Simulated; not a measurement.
**Single-point calculation, with input and output: FeO**

The run: single-point calculation of FeO (Fm-3m, 2 atoms in the cell). Method and program: DFT LDA+U, scalar-relativistic, plane waves, PAW, Ueff = 2 eV on Fe d, spin-polarised.

The structure derives from an entry of the Crystallography Open Database. Figures and captions count atoms from 1; the log counts them from 0 in places.

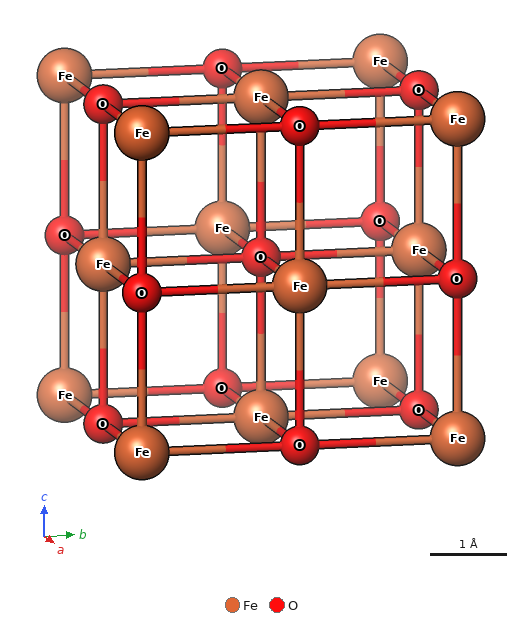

Figure 1. The input geometry (ball-and-stick view of the cell 4 times as large as that of the calculation, set on its symmetry axes, seen slightly off an axis). An atom can appear more than once, as a periodic image. Near neighbours in the periodic cell (some may lie outside the picture): Fe has 6 O at 2.16 Å; O has 6 Fe at 2.16 Å.

Key numbers:

| quantity | value |
| --- | --- |
| outcome | converged |
| space group (tolerance 0.01 Å) | Fm-3m (225) |
| electrons treated | 22 |
| free energy | −4973.2382 eV |
| Fermi energy | 14.149 eV |
| gap on the k-point mesh | none (metallic) |
| net moment of the cell | 4.00 μB |
| integrated absolute moment | 4.00 μB |
| pressure | −10.35 GPa |
| largest force (length of the vector) | under 0.001 eV/Å |
| hardware | 4 threads of Intel Xeon @ 2.50GHz (Skylake/Cascade Lake), 189 GiB of memory available, shared host |
| wall time | 11 s (CPU time 29 s) |
| peak memory | 0.45 GiB |

Remarks:

The cell is under a tension of 10.3 GPa at this level, so it is not at its equilibrium volume.

The input:
```yaml
crystal:
  lattice:
    - [0.0, 2.1554001622, 2.1554001622]
    - [2.1554001622, 0.0, 2.1554001622]
    - [2.1554001622, 2.1554001622, 0.0]
  atoms:
    - { symbol: Fe, position: [0.0, 0.0, 0.0], spin: 4.0 }
    - { symbol: O, position: [0.5, 0.5, 0.5] }
basis:
  ecutwfc: 420
  ecutrho_ratio: 4
kpoints:
  mp_grid: { grid: [12, 12, 12] }
hamiltonian:
  xc: lda
  hubbard: { sites: [{ species: Fe, l: d, u_eff: 2.0 }] }
scf:
  occupations: { method: gaussian, width: 0.05 }
  lower_state_search: "off"
output:
  forces: true
  stress: true
  eigenvalues: true
  populations: true
  hubbard: { sites: [{ species: Fe, l: d }] }
magnetization:
  spin_polarized: true
checkpoint:
  read: start.run
  write: ck
  compress: false
  write_wavefunctions: false
  write_every: 100000
```

Run as:
```bash
dft run input.yaml --threads 4 --pin off --max-ram 9216MiB --backend cpu --events-out ev --progress --plain --runs-dir out
```

Log:
```
checkpoint.read: the saved state is not known to keep all of this run's symmetry; the run is made under 12 of its 48 symmetry operations, on 189 k-points of its mesh in the place of 72
Fe: projections on atomic orbitals take those of the free atom [Ne] 3s2 3p6 3d6 4s2, of charge +0.00 (hamiltonian.pseudopotentials.projection_atoms); the dataset's partial waves leave at most 1.1e-6 of an orbital's norm unspanned inside its sphere
O: projections on atomic orbitals take those of the free atom [He] 2s2 2p4, of charge +0.00 (hamiltonian.pseudopotentials.projection_atoms); the dataset's partial waves leave at most 1.9e-8 of an orbital's norm unspanned inside its sphere
Engine: dft, x86_64-unknown-linux-gnu
Pseudopotentials: kind: paw
Pseudopotential: Fe, paw, valence charge 16, recommended cutoff 420 eV (normal), Fe.paw
Pseudopotential: O, paw, valence charge 6, recommended cutoff 420 eV (normal), O.paw
Functional definition: SPW92
  exchange = slater_x
  correlation = pw_c
Crystal: 2 atoms, lattice volume = 20.027 Å³
Basis set: ecut = 420 eV, 387 PW (Γ)
Bands: 17, of which v1, the nominal top of the filled ones, is band 11 counted from 1 (10 counted from 0)
Symmetry: 12 space group operations
k-points: 189 of 1728
Non-local potential: Fe, projectors of the file, l = 0: 3, l = 1: 2, l = 2: 3, l = 3: 1
Non-local potential: O, projectors of the file, l = 0: 2, l = 1: 2, l = 2: 1
PAW form: soft (Blöchl's): semilocal exchange-correlation on the pseudo side does not see the compensation charge
PAW frozen core: Fe, regenerated for the run's functional, and the local potential with it (the file was generated under x = pbe(κ = 0.804, μ = 0.2195149727645171), c = pbe(β = 0.06672455060314922))
PAW frozen core: O, regenerated for the run's functional, and the local potential with it (the file was generated under x = pbe(κ = 0.804, μ = 0.2195149727645171), c = pbe(β = 0.06672455060314922))
PAW one-centre angular grid: Fe, 590 points (default); XC on 64 Gauss nodes
PAW one-centre angular grid: O, 110 points (default); XC on 64 Gauss nodes
Initial density: read from a saved state, or passed on in memory by an earlier SCF of this step, an earlier step, the calling program or the single point that the run made first
Stability of the state it starts from, as read at its close in the collinear treatment: not read negative (lowest Ritz value 0.63 of the free energy's curvature over one without interaction, by its minimisation under the symmetry group of the SCF that read it); nothing settles its magnetic order
Starting moments: Σ|m| = 4 μB on 1 of 2 sites; this step starts from the density that it was given
Initial wavefunctions: pseudopotential atomic-orbital guess
Functional: x = slater, c = lda
iter 1 solved again at ethr=8.06e-8 eV; its pass at ethr=3.10e-3 eV (dr2=1.77e-5 eV) is discarded
SCF iter   1: F=—  HF=-4973.238196 eV  |F-HF|=—  |Δ(HF+E_count)|=         —  Δρ=6.14e-4 (↑5.88e-5 ↓6.14e-4)  dr2=2.24e-5  dr2_m=1.70e-5  M=4.000 μB ∫|m|=4.004 μB  β_m=0.30  ethr=8.06e-8  ⟨swp⟩=3.0  Hψ=44371  notcnv=0
preconditioner: auto → none  [metal: Δε(μ)=0.026 eV  Ē_g=13.844 eV  σ=0.050 eV  W_gap=0.28  n_scr=8 (ndim 8)  ℏωp=31.0 eV  f_vac=0.000  D(μ)=0.27/eV (n_scr^D=0)]
SCF iter   2: F=—  HF=-4973.238205 eV  |F-HF|=—  |Δ(HF+E_count)|=   9.06e-6  Δρ=4.87e-4 (↑2.06e-5 ↓4.87e-4)  dr2=1.16e-5  dr2_m=1.15e-5  M=4.000 μB ∫|m|=4.004 μB  β_m=0.64  ethr=8.06e-8  ⟨swp⟩=1.0  Hψ=6426  notcnv=0
SCF iter   3: F=—  HF=-4973.238237 eV  |F-HF|=—  |Δ(HF+E_count)|=   3.22e-5  Δρ=3.12e-4 (↑1.95e-4 ↓3.12e-4)  dr2=3.93e-5  dr2_m=1.49e-6  M=4.000 μB ∫|m|=4.004 μB  β_m=0.50  ethr=5.27e-8  ⟨swp⟩=2.4  Hψ=10502  notcnv=0
SCF iter   4: F=—  HF=-4973.238231 eV  |F-HF|=—  |Δ(HF+E_count)|=   6.18e-6  Δρ=7.08e-5 (↑4.04e-5 ↓7.08e-5)  dr2=9.35e-7  dr2_m=2.63e-7  M=4.000 μB ∫|m|=4.004 μB  β_m=0.46  ethr=5.27e-8  ⟨swp⟩=2.0  Hψ=9030  notcnv=0
iter 5 did not close the SCF: its close was put off for a magnetic moment that had not settled (scf_convergence_deferred on its scf_iter line)
SCF iter   5: F=-4973.238231 eV  HF=-4973.238231 eV  |F-HF|=5.97e-8  |Δ(HF+E_count)|=   4.22e-7  Δρ=2.26e-5 (↑2.08e-5 ↓2.26e-5)  dr2=2.79e-8  dr2_m=6.71e-8  M=4.000 μB ∫|m|=4.004 μB  β_m=0.64  ethr=4.55e-10  ⟨swp⟩=2.9  Hψ=24006  notcnv=0
SCF iter   6: F=-4973.238232 eV  HF=-4973.238232 eV  |F-HF|=1.80e-9  |Δ(HF+E_count)|=   1.68e-7  Δρ=5.09e-6 (↑3.78e-6 ↓5.09e-6)  dr2=3.04e-10  dr2_m=3.53e-9  M=4.000 μB ∫|m|=4.004 μB  ethr=1.27e-10  ⟨swp⟩=1.8  Hψ=20335  notcnv=0
SCF 1 converged in 6 iterations: F = -4973.238232 eV  dr2 = 3.04e-10
  greatest PAW one-centre occupation: 1.006 electrons in one spin orbital (limit 2), on the Fe atom at site 0 (counted from 0), in its partial waves of l = 1
```

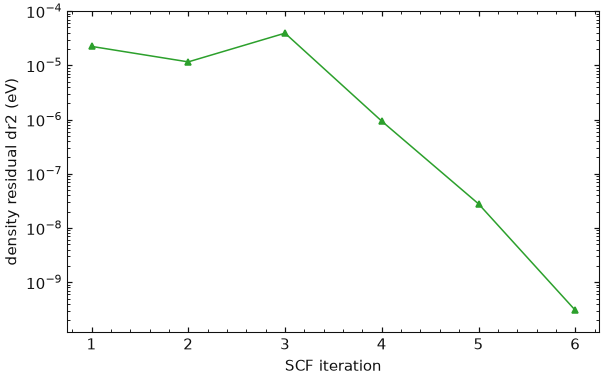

Figure 2. Convergence of the self-consistent field: density residual dr2 against the SCF iteration. The residual comes down, with one marked jump up, by a factor of about 3, at step 3.

```
SCF converged after 6 iterations
Magnetization: 4.0000 μB (13.0000 up, 9.0000 down)
Absolute magnetization: 4.0039 μB (∫|ρ↑−ρ↓|, with the PAW one-centre terms)
Spin contamination: 0.0081 ħ² per cell (⟨S²⟩ above its minimum at these occupations)
Per-site moments (μB) at R_I (Å): [(3.44427022113487, 0.8891025669075), (0.28501232641381696, 0.8891025669075)]
Free energy (F): -4973.238232 eV
Harris-Foulkes:  -4973.238232 eV  (|F-HF|=1.80e-9)
Internal energy: -4973.237878 eV  (E = F + TS)
E sigma→0 (E₀):  -4973.238055 eV
Entropy (-TS):   -0.000353 eV (-0.177 meV/atom)
Fermi energy:    14.149419 eV
--- Per-component energies (eV) ---
  E_band       = -275.764584
  E_kinetic    = 513.989244
  E_local      = -2601.485076  (includes V_loc(G=0)·N_el)
  E_nonlocal   = 285.117104
  E_hartree    = 1056.343196
  E_xc         = -185.569528
  E_vxc        = -239.533995  (∫ρ·V_xc dr)
  E_hubbard    = 0.628226  (on-site DFT+U / exact-exchange correction)
  E_vhub       = -5.085444  (the Hubbard potential's part of the band-sum identity)
  E_paw        = -1457.306498  (= ΣΔE_a)
  E_vpaw       = -341.456538  (= ΣTr[D̂ρ^β])
  E_aug_tail   = 0.003416  (compensation charges beyond the density's cutoff)
  E_ewald      = -2585.456418
  E_core_change = 0.498457  (= ΣΔE_core)
  E_smearing   = -0.000353  (= −TS)
  E_closure    = 0.000000  (closes the sum)
  Σ components = -4973.238232   (vs F -4973.238232, Δ=0.00e0)
--- Forces (eV/Å), atoms counted from 1 ---
  atom   1  Fe    -0.00000000     0.00000000     0.00000000
  atom   2  O      0.00000000    -0.00000000     0.00000000
  max |Σ_I F_I| component: 1.29e-29 eV/Å
--- Stress (GPa, compression-positive) ---
      -10.348416      -1.335813      -1.335813
       -1.335813     -10.348416      -1.335813
       -1.335813      -1.335813     -10.348416
  P = ⅓ Tr σ = -10.3484 GPa (-103.484 kbar)
--- Band table (eV; the first three rows and the last of 378) ---
  k-point 0 ↑: bands = ["-74.9031", "-41.6806", "-41.6806", "-40.5457", "-6.2216", "8.9585", "8.9585", "9.6778", "9.6778", "10.0285", "10.4467", "10.4563", "10.4563", "14.2485", "29.2185", "30.8907", "30.8907"]
  k-point 1 ↑: bands = ["-74.9027", "-41.6839", "-41.6811", "-40.5465", "-6.1481", "8.7113", "9.0058", "9.1830", "9.2230", "9.9876", "10.2889", "10.9798", "10.9862", "14.7509", "28.0672", "30.6461", "30.9368"]
  k-point 2 ↑: bands = ["-74.9017", "-41.6930", "-41.6824", "-40.5489", "-5.9408", "7.9682", "8.4852", "8.5018", "9.1483", "9.9842", "10.3076", "11.7427", "11.7564", "15.8068", "26.2358", "29.7547", "30.0949"]
  k-point 188 ↓: bands = ["-70.8676", "-37.5808", "-37.5808", "-37.0972", "-4.4176", "6.0276", "9.1881", "9.1881", "14.2949", "15.2979", "15.2979", "17.3542", "17.3542", "18.8068", "23.5645", "27.4050", "27.4050"]
Occupation matrices written to [file]
--- Löwdin populations: 2 sites ---
  site symbol       q [e]    m [muB]
     0     Fe     14.8730     3.6193
     1      O      6.9981     0.3803
  spilling = 0.005860 (of n_electrons = 22.000000)
--- Occupation matrices: 1 shell (run DFT+U table (all-electron-ortho-atomic); ε = 6.85e-4) ---
  Fe0 d_3D: site group Oh (m-3m)
  Fe0 d_3D up     Tr n = 4.9853  λ = 0.995 0.995 0.998 0.999 0.999  [2× z2 0.50 (Eg 1.00) Eg(1.00) | xz 0.33 (T2g 1.00) T2g(1.00) | 2× xz 0.33 (T2g 1.00) T2g(1.00)]
  Fe0 d_3D dn     Tr n = 1.3566  λ = 0.122 0.122 0.147 0.147 0.818  [2× xz 0.24 (T2g 0.71) T2g(0.71) | 2× z2 0.35 (Eg 0.71) Eg(0.71) | xz 0.33 (T2g 1.00) T2g(1.00)]
  Tr n, λ and their labels are of the run-group-symmetrised matrices; stabiliser: 12 of 96 elements of G0×{1,Θ} (closed), max defect 2.6e-15 at τ = 1.5e-4
```

File populations.tsv:
```
# site	symbol	l	j	q_up	q_dn
# orbitals = lowdin
# n_electrons = 22.000000
# spilling = 0.005860
# projection_atom_Fe: [Ne] 3s2 3p6 3d6 4s2
# projection_atom_O: [He] 2s2 2p4
0	Fe	0_3S	-	0.996370	0.996577
0	Fe	0_4S	-	0.263463	0.231735
0	Fe	1_3P	-	2.999019	2.998242
0	Fe	2_3D	-	4.987291	1.400259
1	O	0_2S	-	0.939754	0.892428
1	O	1_2P	-	2.749438	2.416503
```

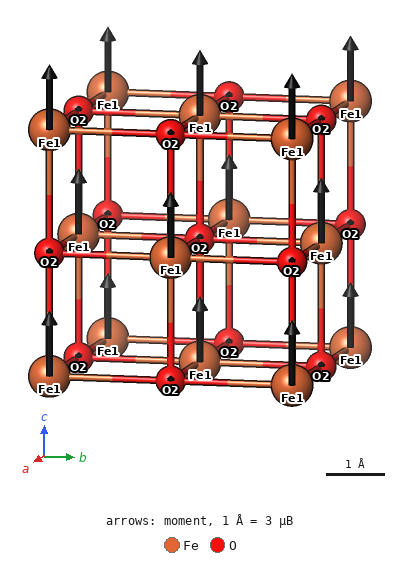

Figure 3. Magnetic moments of the sites as black arrows (ball-and-stick view of the cell 4 times as large as that of the calculation, set on its symmetry axes, seen slightly off an axis; atoms are numbered from 1 in the order of the input); small moments hardly show. The run is collinear, so the axis drawn is arbitrary. Site moments: Fe1 (3.44 μB); O2 (0.29 μB). They are counted near the atoms and needn't add up to the moment of the cell.
